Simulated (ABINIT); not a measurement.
## AlP (F-43m): G0W0 in ABINIT against the plane-wave cutoff

How does the gap of AlP (F-43m) converge in the plane-wave cutoff?

Method: PBE and many-body steps on it, plane waves, in ABINIT 10.8.3.

The database entry behind the starting cell differs from later determinations by our own check (0.1 to 0.3 % short, probably kX units), so it need not match the best structure at ambient conditions.

## (1) Set-up

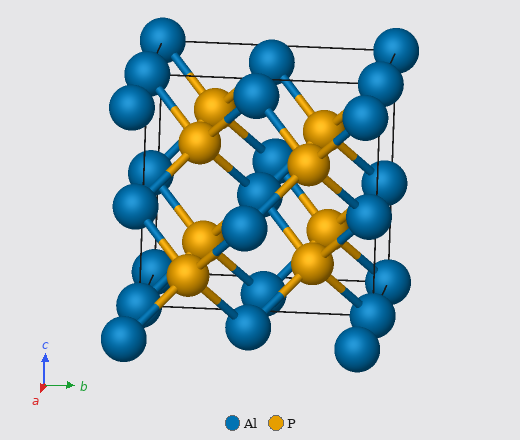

The cell as given, slightly off an axis (aluminium blue, phosphorus orange). 2×1×1 cells are drawn. This picture shows the conventional cell, with its axes. Bonds to atoms that aren't drawn are left out. Some periodic images of atoms are drawn too.

The cell and positions come from the Crystallography Open Database and are kept as given unless a step says otherwise.

## (2) Empty states on the mesh, 4×4×4 mesh, 272 bands

This step: ABINIT 10.8.3; DFT, PBE, plane waves, norm-conserving pseudopotentials.

The sums over transitions need many empty states on a uniform mesh; this step solves for them.

Contents of run.abi:

```
acell 3*1.0 Angstrom
rprim 
  -0.000000000000 2.725500000000 2.725500000000
  2.725500000000 -0.000000000000 2.725500000000
  2.725500000000 2.725500000000 -0.000000000000
ntypat 2
znucl 13 15
natom 2
typat 1 2
xred 
  0.000000000000 0.000000000000 0.000000000000
  0.250000000000 0.250000000000 0.250000000000
pp_dirpath "pseudos"
pseudos "Al.upf, P.upf"
ecut 18
ngkpt 4 4 4
nshiftk 1
shiftk 0 0 0
kptopt 1
chksymbreak 0
irdden 1
istwfk *1
nband 272
prtvol 0
optdriver 6
gwr_task "HDIAGO"
paral_kgb 0
occopt 1
indata_prefix "in"
outdata_prefix "out"
tmpdata_prefix "tmp"
```

The run is started by

```console
> OMP_NUM_THREADS=1 mpirun -n 4 abinit run.abi > log
```

What it wrote:

```text
.Version 10.8.3 of ABINIT. v10.8.2 released Aug 2026.

 Symmetries : space group F-4 3 m (#216); Bravais cF (face-center cubic)
[... echo of the input left out ...]
== DATASET  1 ==================================================================
-   mpi_nproc: 4, omp_nthreads: 1 (-1 if OMP is not activated)

--- !DatasetInfo
iteration_state: {dtset: 1, }
dimensions: {natom: 2, nkpt: 8, mband: 272, nsppol: 1, nspinor: 1, nspden: 1, mpw: 1008, }
cutoff_energies: {ecut:  18.0, pawecutdg:  -1.0, }
[...]
Indirect band gap semiconductor
 Fundamental gap:     1.564 (eV)
   VBM:     3.875 (eV) at k: [ 0.0000E+00,  0.0000E+00,  0.0000E+00]
   CBM:     5.439 (eV) at k: [ 5.0000E-01,  5.0000E-01,  0.0000E+00]
 Direct gap:         3.325 (eV) at k: [ 0.0000E+00,  0.0000E+00,  0.0000E+00]

== END DATASET(S) ==============================================================
================================================================================

 -outvars: echo values of variables after computation  --------
           etotal      0.0000000000E+00
            nband         272
             nkpt           8
          spgroup         216
 [... the other variables as echoed above ...]

 Calculation completed.
```

Elapsed: 4.8 s, on 4 MPI ranks of Arm Neoverse V1, shared host; peak memory 0.45 GiB; 19 s of CPU time.

Numbers from this step:

```yaml
gap: 1.564 eV
k_of_the_valence_top: 0, 0, 0
k_of_the_conduction_bottom: 0.5, 0.5, 0
least_direct_gap: 3.325 eV
k_points_computed: 8
lowest_point_of_the_top_converged_band_above_the_valence_top: 186.3598 eV
```

On this mesh the gap is 1.564 eV.

The density comes from a self-consistent run that is not shown.

## (3) Empty states on the mesh, 4×4×4 mesh, 77 bands

Edit run.abi of step 2 so:

```diff
@@ -14,3 +14,3 @@
 pseudos "Al.upf, P.upf"
-ecut 18
+ecut 11
 ngkpt 4 4 4
@@ -22,3 +22,3 @@
 istwfk *1
-nband 272
+nband 77
 prtvol 0
```

What it wrote:

```text
[banner, memory and clock lines left out]
.Version 10.8.3 of ABINIT. v10.8.2 released Aug 2026.

 Symmetries : space group F-4 3 m (#216); Bravais cF (face-center cubic)
[... echo of the input left out ...]
== DATASET  1 ==================================================================
-   mpi_nproc: 4, omp_nthreads: 1 (-1 if OMP is not activated)

--- !DatasetInfo
iteration_state: {dtset: 1, }
dimensions: {natom: 2, nkpt: 8, mband: 77, nsppol: 1, nspinor: 1, nspden: 1, mpw: 531, }
cutoff_energies: {ecut:  11.0, pawecutdg:  -1.0, }
[...]
Integrated=    8.0000E+00

 === KS gaps after direct diagonalization ===
 Indirect band gap semiconductor
 Fundamental gap:     1.582 (eV)
   VBM:     3.881 (eV) at k: [ 0.0000E+00,  0.0000E+00,  0.0000E+00]
   CBM:     5.463 (eV) at k: [ 5.0000E-01,  5.0000E-01,  0.0000E+00]
 Direct gap:         3.329 (eV) at k: [ 0.0000E+00,  0.0000E+00,  0.0000E+00]

== END DATASET(S) ==============================================================

 -outvars: echo values of variables after computation  --------
           etotal      0.0000000000E+00
            nband          77
             nkpt           8
          spgroup         216
 [... the other variables as echoed above ...]

 Calculation completed.
```

The job ended after 2.4 s (4 MPI ranks; peak memory 0.08 GiB).

This step gave:

```yaml
gap: 1.582 eV
k_of_the_valence_top: 0, 0, 0
k_of_the_conduction_bottom: 0.5, 0.5, 0
least_direct_gap: 3.329 eV
k_points_computed: 8
lowest_point_of_the_top_converged_band_above_the_valence_top: 68.4994 eV
```

On this mesh the gap is 1.582 eV.

## (4) Empty states on the mesh, 4×4×4 mesh, 77 bands

Edit run.abi of step 3 so:

```diff
@@ -14,3 +14,3 @@
 pseudos "Al.upf, P.upf"
-ecut 11
+ecut 14
 ngkpt 4 4 4
```

What it wrote:

```text
[banner, memory and clock lines left out]
.Version 10.8.3 of ABINIT. v10.8.2 released Aug 2026.

 Symmetries : space group F-4 3 m (#216); Bravais cF (face-center cubic)
[... echo of the input left out ...]
== DATASET  1 ==================================================================
-   mpi_nproc: 4, omp_nthreads: 1 (-1 if OMP is not activated)

--- !DatasetInfo
iteration_state: {dtset: 1, }
dimensions: {natom: 2, nkpt: 8, mband: 77, nsppol: 1, nspinor: 1, nspden: 1, mpw: 701, }
cutoff_energies: {ecut:  14.0, pawecutdg:  -1.0, }
[...]
Integrated=    8.0000E+00

 === KS gaps after direct diagonalization ===
 Indirect band gap semiconductor
 Fundamental gap:     1.566 (eV)
   VBM:     3.878 (eV) at k: [ 0.0000E+00,  0.0000E+00,  0.0000E+00]
   CBM:     5.444 (eV) at k: [ 5.0000E-01,  5.0000E-01,  0.0000E+00]
 Direct gap:         3.324 (eV) at k: [ 0.0000E+00,  0.0000E+00,  0.0000E+00]

== END DATASET(S) ==============================================================

 -outvars: echo values of variables after computation  --------
           etotal      0.0000000000E+00
            nband          77
             nkpt           8
          spgroup         216
 [... the other variables as echoed above ...]

 Calculation completed.
```

Run time: 3.1 s. Hardware: 4 MPI ranks; peak memory 0.25 GiB; 12 s of CPU time.

Numbers from this step:

```
gap                                                           : 1.566 eV
k of the valence top                                          : 0, 0, 0
k of the conduction bottom                                    : 0.5, 0.5, 0
least direct gap                                              : 3.324 eV
k points computed                                             : 8
lowest point of the top converged band, above the valence top : 68.4548 eV
```

On this mesh the gap is 1.566 eV.

## (5) Empty states on the mesh, 4×4×4 mesh, 77 bands

Edit run.abi of step 4 so:

```diff
@@ -14,3 +14,3 @@
 pseudos "Al.upf, P.upf"
-ecut 14
+ecut 22
 ngkpt 4 4 4
```

What it wrote:

```text
[banner, memory and clock lines left out]
.Version 10.8.3 of ABINIT. v10.8.2 released Aug 2026.

 Symmetries : space group F-4 3 m (#216); Bravais cF (face-center cubic)
[... echo of the input left out ...]
== DATASET  1 ==================================================================
-   mpi_nproc: 4, omp_nthreads: 1 (-1 if OMP is not activated)

--- !DatasetInfo
iteration_state: {dtset: 1, }
dimensions: {natom: 2, nkpt: 8, mband: 77, nsppol: 1, nspinor: 1, nspden: 1, mpw: 1363, }
cutoff_energies: {ecut:  22.0, pawecutdg:  -1.0, }
[...]
Integrated=    8.0000E+00

 === KS gaps after direct diagonalization ===
 Indirect band gap semiconductor
 Fundamental gap:     1.563 (eV)
   VBM:     3.875 (eV) at k: [ 0.0000E+00,  0.0000E+00,  0.0000E+00]
   CBM:     5.438 (eV) at k: [ 5.0000E-01,  5.0000E-01,  0.0000E+00]
 Direct gap:         3.325 (eV) at k: [ 0.0000E+00,  0.0000E+00,  0.0000E+00]

== END DATASET(S) ==============================================================

 -outvars: echo values of variables after computation  --------
           etotal      0.0000000000E+00
            nband          77
             nkpt           8
          spgroup         216
 [... the other variables as echoed above ...]

 Calculation completed.
```

Elapsed: 6.4 s, on 4 MPI ranks; peak memory 0.66 GiB; 25 s of CPU time.

Numbers from this step:

| Property | Result |
| --- | --- |
| gap | 1.563 eV |
| k of the valence top | 0, 0, 0 |
| k of the conduction bottom | 0.5, 0.5, 0 |
| least direct gap | 3.325 eV |
| k points computed | 8 |
| lowest point of the top converged band, above the valence top | 68.3844 eV |

On this mesh the gap is 1.563 eV.

## (6) Screening, 4×4×4 mesh, 69 bands, screening to 130.6 eV

The RPA dielectric matrix is built and inverted for each q.

This step: RPA screening on PBE, plane waves, norm-conserving pseudopotentials.

Edit run.abi of step 5 so:

```diff
@@ -14,3 +14,3 @@
 pseudos "Al.upf, P.upf"
-ecut 22
+ecut 11
 ngkpt 4 4 4
@@ -20,10 +20,11 @@
 chksymbreak 0
-irdden 1
 istwfk *1
-nband 77
-prtvol 0
-optdriver 6
-gwr_task "HDIAGO"
-paral_kgb 0
 occopt 1
+irdwfk 1
+optdriver 3
+nband 69
+ecuteps 4.8
+inclvkb 2
+awtr 1
+symchi 1
 indata_prefix "in"
```

What it wrote:

```text
.Version 10.8.3 of ABINIT. v10.8.2 released Aug 2026.

 Symmetries : space group F-4 3 m (#216); Bravais cF (face-center cubic)
[... echo of the input left out ...]
== DATASET  1 ==================================================================
-   mpi_nproc: 4, omp_nthreads: 1 (-1 if OMP is not activated)

--- !DatasetInfo
iteration_state: {dtset: 1, }
dimensions: {natom: 2, nkpt: 8, mband: 69, nsppol: 1, nspinor: 1, nspden: 1, mpw: 531, }
cutoff_energies: {ecut:  11.0, pawecutdg:  -1.0, }
electrons: {nelect:   8.00000000E+00, charge:   0.00000000E+00, occopt:   1.00000000E+00, tsmear:   1.00000000E-02, }

 SCREENING: Calculation of the susceptibility and dielectric matrices

 Based on a program developped by R.W. Godby, V. Olevano, G. Onida, and L. Reining.
 Incorporated in ABINIT by V. Olevano, G.-M. Rignanese, and M. Torrent.
.Using double precision arithmetic ; gwpc =  8

[... cell and pseudopotentials left out ...]
--------------------------------------------------------------------------------

 ==== K-mesh for the wavefunctions ====
 Number of points in the irreducible wedge :     8
[... list of points left out ...]
 Together with 24 symmetry operations and time-reversal symmetry
 yields    64 points in the full Brillouin Zone.

 ==== Q-mesh for the screening function ====
 Number of points in the irreducible wedge :     8
[... list of points left out ...]
 Together with 24 symmetry operations and time-reversal symmetry
 yields    64 points in the full Brillouin Zone.

 setmesh: FFT mesh size selected  =    18x   18x   18
          total number of points  =         5832

 vcoul_init : cutoff-mode = AUXILIARY_FUNCTION
 q-points for optical limit:   1
     1)      0.000010    0.000020    0.000030

- screening: taking advantage of time-reversal symmetry
- Maximum band index for partially occupied states nbvw = 4
- Remaining bands to be divided among processors   nbcw = 65
- Number of bands treated by each node ~16

 Number of electrons calculated from density =    8.0000; Expected =    8.0000
 average of density, n =  0.029277
 r_s =    2.0128
 omega_plasma =   16.5051 [eV]

 calculating chi0 at frequencies [eV] :
  1    0.000000E+00    0.000000E+00
  2    0.000000E+00    1.650509E+01

--------------------------------------------------------------------------------
  q-point number  1        q = ( 0.000000, 0.000000, 0.000000) [r.l.u.]
--------------------------------------------------------------------------------
[... chi0 elements left out ...]
 For q-point:  0.000010 0.000020 0.000030
  dielectric constant =  10.6339
  dielectric constant without local fields =  12.1085

  Average fulfillment of the sum rule on Im[epsilon] for q-point    1 :     82.90  [%]
[... wings left out ...]
  q-point number  2        q = ( 0.250000, 0.000000, 0.000000) [r.l.u.]
--------------------------------------------------------------------------------
[... chi0 elements left out ...]
  Average fulfillment of the sum rule on Im[epsilon] for q-point    2 :     89.07  [%]

 [... 6 further q-points ...]
```

Elapsed: 4 s, on 4 MPI ranks; peak memory 0.29 GiB; 16 s of CPU time.

Numbers from this step:

* ε∞ with local fields, on this mesh, along the program's q direction: 10.63
* the same without local fields: 12.11
* plasma frequency: 16.51 eV
* plane waves in the screening matrix: 137

Local fields lower ε∞ by 12 %. On a Γ-centred mesh this coarse the value itself is usually too large, while a short band sum pulls it down.

## (7) 11 Ha

This step: G0W0 on PBE, plane waves, norm-conserving pseudopotentials.

Edit run.abi of step 6 so:

```diff
@@ -23,8 +23,17 @@
 irdwfk 1
-optdriver 3
+optdriver 4
 nband 69
+gwcalctyp 0
+ecutsigx 11
+symsigma 1
+nkptgw 2
+kptgw 
+  0.0000000000 0.0000000000 0.0000000000
+  0.5000000000 0.5000000000 0.0000000000
+bdgw 
+  2 8
+  3 6
 ecuteps 4.8
-inclvkb 2
-awtr 1
-symchi 1
+irdscr 1
+ppmodel 1
 indata_prefix "in"
```

What it wrote:

```text
.Version 10.8.3 of ABINIT. v10.8.2 released Aug 2026.

 Symmetries : space group F-4 3 m (#216); Bravais cF (face-center cubic)
[... echo of the input left out ...]
== DATASET  1 ==================================================================
-   mpi_nproc: 4, omp_nthreads: 1 (-1 if OMP is not activated)

--- !DatasetInfo
iteration_state: {dtset: 1, }
dimensions: {natom: 2, nkpt: 8, mband: 69, nsppol: 1, nspinor: 1, nspden: 1, mpw: 531, }
cutoff_energies: {ecut:  11.0, pawecutdg:  -1.0, }
electrons: {nelect:   8.00000000E+00, charge:   0.00000000E+00, occopt:   1.00000000E+00, tsmear:   1.00000000E-02, }

 SIGMA: Calculation of the GW corrections

 Based on a program developped by R.W. Godby, V. Olevano, G. Onida, and L. Reining.
 Incorporated in ABINIT by V. Olevano, G.-M. Rignanese, and M. Torrent.
.Using double precision arithmetic ; gwpc =  8

[... cell and pseudopotentials left out ...]
--------------------------------------------------------------------------------

 ==== K-mesh for the wavefunctions ====
 Number of points in the irreducible wedge :     8
[... list of points left out ...]
 Together with 24 symmetry operations and time-reversal symmetry
 yields    64 points in the full Brillouin Zone.

 ==== Q-mesh for screening function ====
 Number of points in the irreducible wedge :     8
[... list of points left out ...]
 Together with 24 symmetry operations and time-reversal symmetry
 yields    64 points in the full Brillouin Zone.

 vcoul_init : cutoff-mode = AUXILIARY_FUNCTION
 q-points for optical limit:   1
     1)      0.000010    0.000020    0.000030
 setmesh: FFT mesh size selected  =    24x   24x   24
          total number of points  =        13824

 Number of electrons calculated from density =    8.0000; Expected =    8.0000
 average of density, n =  0.029277
 r_s =    2.0128
 omega_plasma =   16.5051 [eV]

 === KS Band Gaps ===
  >>>> For spin  1
   Minimum direct gap =   3.3286 [eV], located at k-point      :   0.0000  0.0000  0.0000
   Fundamental gap    =   1.5819 [eV], Top of valence bands at :   0.0000  0.0000  0.0000
                                       Bottom of conduction at :   0.5000  0.5000  0.0000
 SIGMA fundamental parameters:
 PLASMON POLE MODEL  1
 number of plane-waves for SigmaX                  531
 number of plane-waves for SigmaC and W            137
 number of plane-waves for wavefunctions           531
 number of bands                                    69
 number of independent spin polarizations            1
 number of spinorial components                      1
 number of k-points in IBZ                           8
 number of q-points in IBZ                           8
 number of symmetry operations                      24
 number of k-points in BZ                           64
 number of q-points in BZ                           64
 number of frequencies for dSigma/dE                 9
 frequency step for dSigma/dE [eV]                0.25
 number of omega for Sigma on real axis              0
 max omega for Sigma on real axis  [eV]           0.00
 zcut for avoiding poles [eV]                     0.10

 EPSILON^-1 parameters (SCR file):
 dimension of the eps^-1 matrix on file            137
 dimension of the eps^-1 matrix used               137
 number of plane-waves for wavefunctions           531
 number of bands                                    69
 number of q-points in IBZ                           8
 number of frequencies                               2
 number of real frequencies                          1
 number of imag frequencies                          1

 matrix elements of self-energy operator (all in [eV])

 Perturbative Calculation

--- !SelfEnergy_ee
iteration_state: {dtset: 1, }
kpoint     : [   0.000,    0.000,    0.000, ]
spin       : 1
KS_gap     :    3.329
QP_gap     :    4.210
Delta_QP_KS:    0.882
data: !SigmaeeData |
     Band     E0 <VxcDFT>   SigX SigC(E0)      Z dSigC/dE  Sig(E)    E-E0       E
        2   3.881 -11.917 -14.197   1.524   0.768  -0.303 -12.497  -0.580   3.301
        3   3.881 -11.917 -14.197   1.524   0.768  -0.303 -12.497  -0.580   3.301
        4   3.881 -11.917 -14.197   1.524   0.768  -0.303 -12.497  -0.580   3.301
        5   7.210 -10.062  -5.456  -4.220   0.781  -0.281  -9.761   0.302   7.511
        6   8.476  -9.546  -4.914  -4.197   0.779  -0.284  -9.207   0.339   8.815
        7   8.476  -9.546  -4.914  -4.197   0.779  -0.284  -9.207   0.339   8.815
        8   8.476  -9.546  -4.914  -4.197   0.779  -0.284  -9.207   0.339   8.815

--- !SelfEnergy_ee
iteration_state: {dtset: 1, }
kpoint     : [   0.500,    0.500,    0.000, ]
spin       : 1
KS_gap     :    3.693
QP_gap     :    4.537
Delta_QP_KS:    0.844
data: !SigmaeeData |
     Band     E0 <VxcDFT>   SigX SigC(E0)      Z dSigC/dE  Sig(E)    E-E0       E
        3   1.770 -10.977 -14.082   2.158   0.757  -0.321 -11.694  -0.717   1.053
        4   1.770 -10.977 -14.082   2.158   0.757  -0.321 -11.694  -0.717   1.053
        5   5.463  -8.279  -4.487  -3.633   0.796  -0.256  -8.152   0.127   5.590
        6   6.363  -8.995  -4.949  -3.704   0.792  -0.263  -8.724   0.271   6.634

== END DATASET(S) ==============================================================
================================================================================

 -outvars: echo values of variables after computation  --------
           etotal      0.0000000000E+00
            nband          69
             nkpt           8
          spgroup         216
 [... the other variables as echoed above ...]

 Calculation completed.
```

The job ended after 3.9 s (4 MPI ranks; peak memory 0.32 GiB).

This step gave:

* G0W0 gap on the points computed: 2.289 eV
* starting gap on the mesh: 1.582 eV
* k of the valence top: 0, 0, 0
* k of the conduction bottom: 0.5, 0.5, 0
* Z at the valence top: 0.768
* Z at the conduction bottom: 0.796
* least direct G0W0 gap on the computed points: 4.21 eV

(Continued in part 2 of 2.)

[Paths, hosts, dates, memory and timing lines, banners, echoed tables and standing remarks are left out of the program output.]

[Logs are printed without paths, hosts, clocks, repeated set-up lines and the standing remarks that a program may print on its own settings, such as how far it seeks lower states.]

[Runs of the session that timed out or met a known fault of the program may be left out.]

[Hosts, paths, dates, database ids (printed as entryN), source tags and the programs' standing remarks are cut or masked in the printed files.]

[G0W0 gaps are taken among the corrected bands and points alone; a level outside them can change the order at an edge.]

[Where the unnamed code stands beside ABINIT at settings called matched, ABINIT's density can come from a denser mesh and the files from another edition; pairs whose starting gaps differed by over 0.03 eV were left out, so agreement reads better than it is.]
